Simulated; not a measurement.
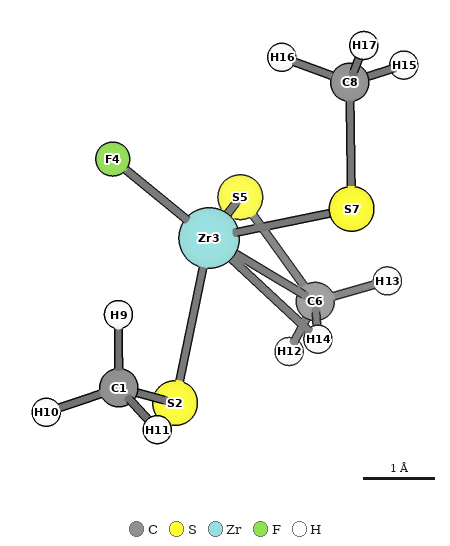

Figure 1. The starting structure (ball-and-stick view, seen at a tilt; atoms are numbered from 1 in the order of the input). Sticks mark near contacts. Bond lengths as drawn: C–H 1.09 to 1.10 Å, C–S 1.82 to 1.83 Å, C–Zr 2.90 Å, F–Zr 1.91 Å, H–Zr 2.50 Å and S–Zr 2.41 to 2.42 Å.

Molecular dynamics, with input and output: C$_{3}$H$_{9}$FS$_{3}$Zr (part 1 of 2)

The run: molecular dynamics of C$_{3}$H$_{9}$FS$_{3}$Zr. Method and program: RKS r2SCAN/def2-SVP.

The geometry comes from this level: PBE0-D4/def2-TZVP. Figures and captions count atoms from 1; the log counts them from 0 in places.

Log
```
Functional definition: r2SCAN
  name "r2SCAN"
  cite "Furness, Kaplan, Ning, Perdew & Sun, J. Phys. Chem. Lett. 11, 8208 (2020) doi:10.1021/acs.jpclett.0c02405"
  cite "Furness, Kaplan, Ning, Perdew & Sun, J. Phys. Chem. Lett. 11, 9248 (2020) doi:10.1021/acs.jpclett.0c03077"
  parent r2scan
  parameter k0 = 0.174
  parameter k1 = 0.065
  parameter a1 = 4.9479
  exchange = r2scan_x(k0 = k0, k1 = k1, a1 = a1)
  correlation = r2scan_c
2037 factors; their error is unknown
mean field evaluation 1: about -39736.5289 eV, gradient 7.2e1 eV
mean field evaluation 2: about -39710.8838 eV, gradient 1.3e2 eV
mean field evaluation 4: about -39747.9566 eV, gradient 1.2e1 eV
mean field evaluation 8: about -39748.3483 eV, gradient 1.6e-1 eV
mean field evaluation 16: about -39748.2486 eV, gradient 2.6e-3 eV
mean field -39748.24862985 eV, -1460.7211948165 hartree, gradient 8.2e-5 eV, S^2 0.000000; 0 other end points of the search recorded, 0 dependent functions left out
the calculation of the forces begins
reference -39748.24865990 eV, -1460.7211959208 hartree; 48, 48 occupied and 138, 138 virtual orbitals, 2037 factors
md step     0: t =     0.00 fs  T =  1411.8 K  F+E_penalty+E_count = -39748.24862985 eV  E_kin = 3.102240 eV  (32 SCF iters)
these checks for a lower state are left out or cut short: starts, cluster_reference, orbital_swaps, neighbouring_geometries, increment
2037 factors; their error is unknown
mean field -39748.21113430 eV, -1460.7198168802 hartree, gradient 1.2e-5 eV, S^2 0.000000; 0 other end points of the search recorded, 0 dependent functions left out
[... from here on the field's lines of each further geometry are left out, up to the last ...]
md step     1: t =     0.50 fs  T =  1390.5 K  F+E_penalty+E_count = -39748.21113430 eV  E_kin = 3.055494 eV  (35 SCF iters)
md step     2: t =     1.00 fs  T =  1400.6 K  F+E_penalty+E_count = -39748.07412555 eV  E_kin = 3.077716 eV  (34 SCF iters)
md step     3: t =     1.50 fs  T =  1331.2 K  F+E_penalty+E_count = -39747.87098771 eV  E_kin = 2.925216 eV  (34 SCF iters)
md step     4: t =     2.00 fs  T =  1255.6 K  F+E_penalty+E_count = -39747.64753941 eV  E_kin = 2.758983 eV  (36 SCF iters)
md step     5: t =     2.50 fs  T =  1112.9 K  F+E_penalty+E_count = -39747.43308401 eV  E_kin = 2.445569 eV  (35 SCF iters)
md step     6: t =     3.00 fs  T =   985.4 K  F+E_penalty+E_count = -39747.24592581 eV  E_kin = 2.165367 eV  (36 SCF iters)
md step     7: t =     3.50 fs  T =   936.6 K  F+E_penalty+E_count = -39747.10490859 eV  E_kin = 2.058122 eV  (35 SCF iters)
md step     8: t =     4.00 fs  T =   883.6 K  F+E_penalty+E_count = -39747.00800928 eV  E_kin = 1.941575 eV  (35 SCF iters)
md step     9: t =     4.50 fs  T =   882.9 K  F+E_penalty+E_count = -39746.94662969 eV  E_kin = 1.940089 eV  (35 SCF iters)
md step    10: t =     5.00 fs  T =   923.7 K  F+E_penalty+E_count = -39746.91142775 eV  E_kin = 2.029654 eV  (35 SCF iters)
md step    11: t =     5.50 fs  T =   906.0 K  F+E_penalty+E_count = -39746.89331992 eV  E_kin = 1.990929 eV  (36 SCF iters)
md step    12: t =     6.00 fs  T =   944.9 K  F+E_penalty+E_count = -39746.87774426 eV  E_kin = 2.076285 eV  (36 SCF iters)
md step    13: t =     6.50 fs  T =   949.1 K  F+E_penalty+E_count = -39746.83321805 eV  E_kin = 2.085556 eV  (35 SCF iters)
md step    14: t =     7.00 fs  T =   950.6 K  F+E_penalty+E_count = -39746.75465493 eV  E_kin = 2.088840 eV  (35 SCF iters)
md step    15: t =     7.50 fs  T =   886.6 K  F+E_penalty+E_count = -39746.65048797 eV  E_kin = 1.948254 eV  (36 SCF iters)
md step    16: t =     8.00 fs  T =   858.1 K  F+E_penalty+E_count = -39746.56089530 eV  E_kin = 1.885555 eV  (36 SCF iters)
md step    17: t =     8.50 fs  T =   871.5 K  F+E_penalty+E_count = -39746.53277610 eV  E_kin = 1.915090 eV  (36 SCF iters)
md step    18: t =     9.00 fs  T =   907.4 K  F+E_penalty+E_count = -39746.59036960 eV  E_kin = 1.993969 eV  (35 SCF iters)
md step    19: t =     9.50 fs  T =   961.9 K  F+E_penalty+E_count = -39746.74109872 eV  E_kin = 2.113784 eV  (35 SCF iters)
the calculation of the forces begins
reference -39746.93603410 eV, -1460.6729578124 hartree; 48, 48 occupied and 138, 138 virtual orbitals, 2037 factors
2037 factors; their error is unknown
mean field evaluation 192: about -39747.0375 eV, gradient 4.2e-1 eV
mean field -39746.93600449 eV, -1460.6729567240 hartree, gradient 1.6e-5 eV, S^2 0.000000; 1 other end points of the search recorded, 0 dependent functions left out
the calculation of the forces begins
reference -39746.93603410 eV, -1460.6729578124 hartree; 48, 48 occupied and 138, 138 virtual orbitals, 2037 factors
md step    20: t =    10.00 fs  T =  1047.3 K  F+E_penalty+E_count = -39746.93600449 eV  E_kin = 2.301467 eV  (36 SCF iters)
```

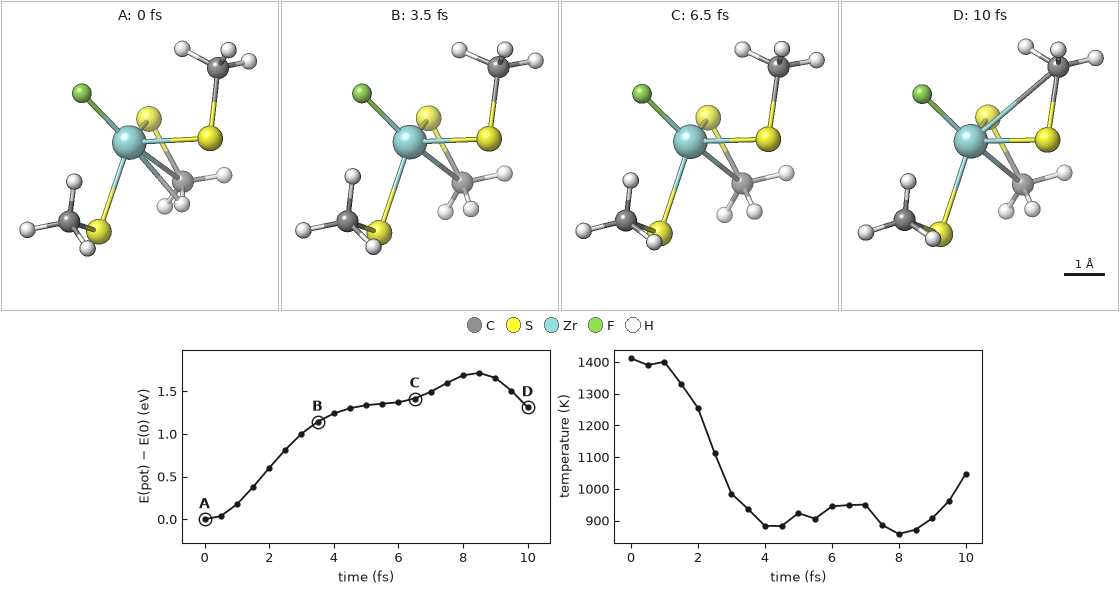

Figure 2. Frames of the molecular dynamics (ball-and-stick, seen at a tilt) above the curves, on which the letters mark them. The trajectory kept here has 21 frames over 10 fs. The temperature starts at 1412 K, ranges from 858 to 1412 K and averages 928 K over the second half. The potential energy ends 1.313 eV above its first value. After an unweighted best fit of the last frame on the first, the root-mean-square displacement is 0.19 Å, and H15 has moved furthest (0.31 Å).

```
Total energy: -39746.93603410 eV, -1460.6729578124 hartree
Atom 0 at     0.623074     2.252426    -2.233562 Å, force    -0.537773     1.684098     2.405514 eV/Å
Atom 1 at    -0.643464     2.186632    -0.881191 Å, force    -0.618243    -0.839054    -0.467448 eV/Å
Atom 2 at    -0.227004    -0.251063    -0.469703 Å, force    -2.334183     2.367714    -0.588762 eV/Å
Atom 3 at     0.219775    -1.151780    -2.024951 Å, force     0.637542    -1.033827    -1.540878 eV/Å
Atom 4 at    -2.109980    -1.354941     0.453795 Å, force    -1.087726     1.029488     1.148907 eV/Å
Atom 5 at    -2.360916     0.166816     1.645733 Å, force     1.724904    -1.148546     0.959319 eV/Å
Atom 6 at     1.460921    -0.259375     1.062776 Å, force     1.815900    -1.156692     1.926010 eV/Å
Atom 7 at     1.536346    -2.171654     1.110564 Å, force     1.489309     1.475208    -1.139805 eV/Å
Atom 8 at     1.051282     1.336480    -2.372965 Å, force     1.185878    -3.219213    -0.734496 eV/Å
Atom 9 at     0.495036     2.720314    -3.180550 Å, force    -1.018872     0.747604    -0.887589 eV/Å
Atom 10 at     1.341255     2.765036    -1.633044 Å, force     1.261394     0.945995    -0.215574 eV/Å
Atom 11 at    -3.283164     0.730225     1.552712 Å, force    -0.625799    -0.311674    -0.294568 eV/Å
Atom 12 at    -2.177013    -0.278316     2.653433 Å, force    -0.927660    -0.008034    -0.380270 eV/Å
Atom 13 at    -1.556932     0.932116     1.738642 Å, force     0.240114    -0.129861    -1.098452 eV/Å
Atom 14 at     1.456375    -2.580969     2.090168 Å, force    -0.648511    -0.189072     1.156343 eV/Å
Atom 15 at     0.943683    -2.674841     0.363671 Å, force    -1.047132    -0.221751    -0.278573 eV/Å
Atom 16 at     2.547031    -2.389137     0.766321 Å, force     0.490858     0.007617     0.030321 eV/Å
Dipole moment:     0.277492    -0.118264     0.162262 e Å
```

Trajectory as extended XYZ (Å, eV, eV/Å), 21 frames, from step=0 to step=20
```
17
Properties=species:S:1:pos:R:3:forces:R:3 step=0 time_fs=0.0 energy=-39748.24863 temperature=1411.8
C     0.7009    2.2733   -2.1631   -0.0618  -0.0048   0.0408
S    -0.6313    2.1239   -0.9249   -0.2362   0.1279   0.1778
Zr   -0.2995   -0.2318   -0.5030   -0.0340   0.0627   0.0489
F     0.2110   -1.1727   -2.0800    0.0632  -0.1127  -0.1714
S    -2.1887   -1.3099    0.5371   -0.1305  -0.3346  -0.1253
C    -2.2068    0.1387    1.6436    0.0431  -0.0445  -0.0763
S     1.5514   -0.3368    1.0506    0.1017   0.3002   0.0851
C     1.6228   -2.1624    1.0143    0.0108   0.0779  -0.0022
H     1.2409    1.3367   -2.3252    0.1647  -0.2875  -0.0491
H     0.2669    2.5901   -3.1103   -0.1088   0.1106  -0.3020
H     1.4112    3.0207   -1.8132    0.2297   0.2335   0.0817
H    -3.1554    0.6622    1.5386   -0.2984   0.1823   0.0009
H    -2.0610   -0.1903    2.6710    0.0240  -0.0779   0.3473
H    -1.4120    0.8777    1.4369    0.2029   0.1767  -0.0729
H     1.2136   -2.5604    1.9414   -0.1151  -0.1577   0.2889
H     1.0706   -2.5994    0.1768   -0.1680  -0.1317  -0.2527
H     2.6657   -2.4595    0.9094    0.3129  -0.1205  -0.0195
17
Properties=species:S:1:pos:R:3:forces:R:3 step=1 time_fs=0.5 energy=-39748.21113 temperature=1390.5
C     0.6917    2.2733   -2.1673    0.8448  -0.5168  -0.1052
S    -0.6324    2.1274   -0.9236   -0.2748   0.0486   0.1260
Zr   -0.2961   -0.2331   -0.5020   -0.1283   0.2163   0.0048
F     0.2121   -1.1721   -2.0782    0.0808  -0.1615  -0.2195
S    -2.1852   -1.3131    0.5321   -0.1728  -0.1686  -0.0443
C    -2.2163    0.1403    1.6414    0.4480  -0.3152  -0.0722
S     1.5450   -0.3334    1.0503    0.1966   0.2034   0.1943
C     1.6206   -2.1650    1.0192   -0.3097  -0.0854  -0.0632
H     1.2573    1.3099   -2.3371   -0.4257   0.6468   0.1297
H     0.2788    2.5968   -3.1318   -0.0491   0.0437   0.0082
H     1.4171    3.0170   -1.7916   -0.1043  -0.1025  -0.1799
H    -3.1397    0.6815    1.5385   -0.8241   0.2618  -0.0060
H    -2.0420   -0.1879    2.6585   -0.1624  -0.2110   0.5732
H    -1.4311    0.8865    1.4781    0.5349   0.2943  -0.3830
H     1.2280   -2.5678    1.9673   -0.0210  -0.0089  -0.1743
H     1.0605   -2.5951    0.1628    0.0581  -0.0172   0.2387
H     2.6648   -2.4527    0.9008    0.3088  -0.1277  -0.0275
17
Properties=species:S:1:pos:R:3:forces:R:3 step=2 time_fs=1.0 energy=-39748.07413 temperature=1400.6
C     0.6827    2.2724   -2.1710    1.6290  -0.7845  -0.2001
S    -0.6336    2.1312   -0.9225   -0.3139  -0.0349   0.0855
Zr   -0.2926   -0.2345   -0.5010   -0.2268   0.3670  -0.0457
F     0.2134   -1.1716   -2.0765    0.0971  -0.2091  -0.2648
S    -2.1817   -1.3163    0.5271   -0.2103  -0.0088   0.0342
C    -2.2265    0.1417    1.6398    0.8642  -0.5635  -0.0550
S     1.5386   -0.3299    1.0501    0.2973   0.1019   0.3035
C     1.6183   -2.1680    1.0247   -0.5396  -0.1919  -0.1310
H     1.2722    1.2845   -2.3480   -0.8818   1.3225   0.2656
H     0.2894    2.6026   -3.1521    0.0103  -0.0243   0.3153
H     1.4256    3.0119   -1.7697   -0.4476  -0.4207  -0.4583
H    -3.1262    0.7005    1.5366   -1.2996   0.3445  -0.0038
H    -2.0243   -0.1868    2.6478   -0.3572  -0.3274   0.7471
H    -1.4487    0.8951    1.5206    0.8101   0.3788  -0.6596
H     1.2440   -2.5736    1.9933    0.0341   0.1107  -0.5791
H     1.0514   -2.5913    0.1502    0.2403   0.0646   0.6723
H     2.6635   -2.4474    0.8914    0.2943  -0.1250  -0.0262
17
Properties=species:S:1:pos:R:3:forces:R:3 step=3 time_fs=1.5 energy=-39747.87099 temperature=1331.2
C     0.6740    2.2704   -2.1742    2.2645  -0.8336  -0.2887
S    -0.6348    2.1351   -0.9213   -0.3575  -0.1282   0.0502
Zr   -0.2890   -0.2358   -0.4998   -0.3298   0.5176  -0.1003
F     0.2145   -1.1715   -2.0745    0.1141  -0.2560  -0.3105
S    -2.1781   -1.3195    0.5223   -0.2550   0.1382   0.1049
C    -2.2374    0.1430    1.6385    1.2901  -0.7694  -0.0214
S     1.5326   -0.3265    1.0499    0.4031   0.0047   0.4126
C     1.6156   -2.1711    1.0306   -0.6266  -0.2466  -0.2000
H     1.2842    1.2632   -2.3589   -1.2091   1.7653   0.3700
H     0.2999    2.6093   -3.1722    0.0735  -0.1038   0.6530
H     1.4337    3.0057   -1.7450   -0.7672  -0.7041  -0.7493
H    -3.1155    0.7196    1.5360   -1.6968   0.4149   0.0000
H    -2.0070   -0.1890    2.6374   -0.5535  -0.4167   0.8722
H    -1.4637    0.9025    1.5619    1.0047   0.4200  -0.8934
H     1.2608   -2.5771    2.0185    0.0525   0.1964  -0.9157
H     1.0428   -2.5864    0.1400    0.3692   0.1036   1.0264
H     2.6627   -2.4443    0.8812    0.2240  -0.1023  -0.0099
17
Properties=species:S:1:pos:R:3:forces:R:3 step=4 time_fs=2.0 energy=-39747.64754 temperature=1255.6
C     0.6661    2.2685   -2.1776    2.7337  -0.7766  -0.3736
S    -0.6357    2.1393   -0.9197   -0.4022  -0.2209   0.0108
Zr   -0.2854   -0.2372   -0.4984   -0.4360   0.6758  -0.1461
F     0.2157   -1.1712   -2.0721    0.1348  -0.3065  -0.3648
S    -2.1741   -1.3225    0.5175   -0.3035   0.2723   0.1733
C    -2.2481    0.1441    1.6374    1.6743  -0.8237   0.1266
S     1.5269   -0.3232    1.0500    0.5071  -0.0745   0.5191
C     1.6120   -2.1734    1.0363   -0.5634  -0.2644  -0.2127
H     1.2919    1.2471   -2.3677   -1.4256   2.0361   0.4391
H     0.3116    2.6170   -3.1931    0.1245  -0.1913   1.0033
H     1.4394    2.9986   -1.7199   -1.0150  -0.9141  -1.0211
H    -3.1106    0.7391    1.5358   -1.8824   0.3868   0.0234
H    -1.9891   -0.1941    2.6309   -0.7728  -0.4368   0.8280
H    -1.4753    0.9118    1.6013    1.0525   0.3502  -1.0858
H     1.2780   -2.5790    2.0426    0.0462   0.2632  -1.2126
H     1.0358   -2.5789    0.1331    0.4273   0.0880   1.2724
H     2.6621   -2.4423    0.8705    0.1003  -0.0636   0.0206
17
Properties=species:S:1:pos:R:3:forces:R:3 step=5 time_fs=2.5 energy=-39747.43308 temperature=1112.9
C     0.6597    2.2668   -2.1815    3.0562  -0.7269  -0.4107
S    -0.6363    2.1434   -0.9179   -0.4386  -0.3062  -0.0360
Zr   -0.2817   -0.2386   -0.4969   -0.5471   0.8348  -0.1897
F     0.2168   -1.1709   -2.0696    0.1571  -0.3567  -0.4208
S    -2.1702   -1.3256    0.5130   -0.3498   0.3969   0.2441
C    -2.2587    0.1450    1.6367    1.9592  -0.6628   0.3121
S     1.5217   -0.3199    1.0499    0.6101  -0.1420   0.6200
C     1.6077   -2.1754    1.0417   -0.3891  -0.2359  -0.1600
H     1.2962    1.2345   -2.3733   -1.5664   2.2059   0.4749
H     0.3245    2.6239   -3.2125    0.1456  -0.2661   1.2965
H     1.4420    2.9898   -1.6972   -1.1682  -1.0343  -1.2464
H    -3.1120    0.7593    1.5350   -1.8234   0.2262   0.0684
H    -1.9717   -0.1995    2.6273   -0.9986  -0.4211   0.7000
H    -1.4835    0.9235    1.6391    0.9589   0.1716  -1.2544
H     1.2945   -2.5784    2.0648    0.0150   0.3059  -1.4565
H     1.0311   -2.5706    0.1305    0.4189   0.0302   1.4054
H     2.6612   -2.4411    0.8623   -0.0400  -0.0195   0.0531
17
Properties=species:S:1:pos:R:3:forces:R:3 step=6 time_fs=3.0 energy=-39747.24593 temperature=985.4
C     0.6546    2.2654   -2.1854    3.2747  -0.7162  -0.3969
S    -0.6364    2.1472   -0.9158   -0.4706  -0.3852  -0.0827
Zr   -0.2780   -0.2399   -0.4954   -0.6618   0.9848  -0.2377
F     0.2173   -1.1707   -2.0673    0.1798  -0.4035  -0.4737
S    -2.1663   -1.3283    0.5087   -0.3989   0.5056   0.3130
C    -2.2690    0.1460    1.6362    2.1236  -0.3671   0.4726
S     1.5168   -0.3167    1.0496    0.7127  -0.2022   0.7153
C     1.6031   -2.1771    1.0470   -0.1480  -0.1546  -0.0999
H     1.2983    1.2256   -2.3786   -1.6593   2.3058   0.4997
H     0.3379    2.6302   -3.2277    0.1318  -0.3118   1.4958
H     1.4413    2.9790   -1.6769   -1.2339  -1.0753  -1.4215
H    -3.1183    0.7794    1.5353   -1.6046  -0.0202   0.1133
H    -1.9585   -0.2045    2.6244   -1.1934  -0.4033   0.5806
H    -1.4893    0.9348    1.6732    0.7979  -0.0406  -1.4021
H     1.3111   -2.5747    2.0834   -0.0463   0.3101  -1.6018
H     1.0279   -2.5635    0.1329    0.3595  -0.0482   1.4433
H     2.6598   -2.4403    0.8560   -0.1631   0.0219   0.0827
17
Properties=species:S:1:pos:R:3:forces:R:3 step=7 time_fs=3.5 energy=-39747.10491 temperature=936.6
C     0.6505    2.2645   -2.1893    3.3794  -0.7575  -0.3400
S    -0.6366    2.1505   -0.9135   -0.4998  -0.4587  -0.1304
Zr   -0.2741   -0.2411   -0.4939   -0.7764   1.1311  -0.2720
F     0.2170   -1.1702   -2.0650    0.2068  -0.4537  -0.5366
S    -2.1622   -1.3307    0.5045   -0.4492   0.6040   0.3843
C    -2.2791    0.1474    1.6358    2.1988  -0.0141   0.6757
S     1.5125   -0.3136    1.0496    0.8082  -0.2497   0.8012
C     1.5981   -2.1781    1.0523    0.1316  -0.0271  -0.0685
H     1.2980    1.2217   -2.3836   -1.7103   2.3336   0.5136
H     0.3520    2.6360   -3.2383    0.0857  -0.3256   1.5972
H     1.4355    2.9647   -1.6593   -1.1976  -1.0232  -1.5339
H    -3.1299    0.7981    1.5356   -1.2719  -0.3252   0.1567
H    -1.9492   -0.2094    2.6243   -1.3737  -0.3589   0.4026
H    -1.4935    0.9466    1.7039    0.5962  -0.2665  -1.5318
H     1.3285   -2.5684    2.0970   -0.1374   0.2731  -1.6246
H     1.0250   -2.5579    0.1402    0.2563  -0.1373   1.3984
H     2.6564   -2.4394    0.8495   -0.2467   0.0557   0.1081
17
Properties=species:S:1:pos:R:3:forces:R:3 step=8 time_fs=4.0 energy=-39747.00801 temperature=883.6
C     0.6476    2.2633   -2.1935    3.3394  -0.8314  -0.2859
S    -0.6368    2.1537   -0.9113   -0.5269  -0.5292  -0.1787
Zr   -0.2705   -0.2420   -0.4924   -0.8864   1.2699  -0.3011
F     0.2162   -1.1694   -2.0626    0.2354  -0.5024  -0.6026
S    -2.1580   -1.3332    0.5001   -0.5003   0.6921   0.4593
C    -2.2886    0.1491    1.6352    2.1528   0.3627   0.8913
S     1.5085   -0.3106    1.0497    0.8941  -0.3007   0.8785
C     1.5927   -2.1789    1.0576    0.4471   0.1179  -0.0557
H     1.2947    1.2230   -2.3868   -1.7135   2.2802   0.5073
H     0.3665    2.6411   -3.2464    0.0281  -0.3224   1.6499
H     1.4247    2.9460   -1.6447   -1.0536  -0.8738  -1.5773
H    -3.1461    0.8160    1.5340   -0.8362  -0.6869   0.2084
H    -1.9428   -0.2143    2.6264   -1.5454  -0.2964   0.1899
H    -1.4973    0.9574    1.7313    0.4011  -0.4661  -1.6478
H     1.3452   -2.5622    2.1057   -0.2395   0.2184  -1.5493
H     1.0225   -2.5558    0.1519    0.1184  -0.2207   1.2810
H     2.6521   -2.4389    0.8432   -0.3147   0.0887   0.1329
```

The run behind this (17 atoms in its input) took 60 s (wall time) on one NVIDIA H100 GPU, with 5 threads of AMD EPYC 7R13. Command: `dft run in.yaml --threads 5 --pin off --events-out ev --progress --plain --max-ram 66560MiB --backend cuda --devices 0, --max-vram 37GiB`. The host and GPU were shared with other jobs. The program was a development build.
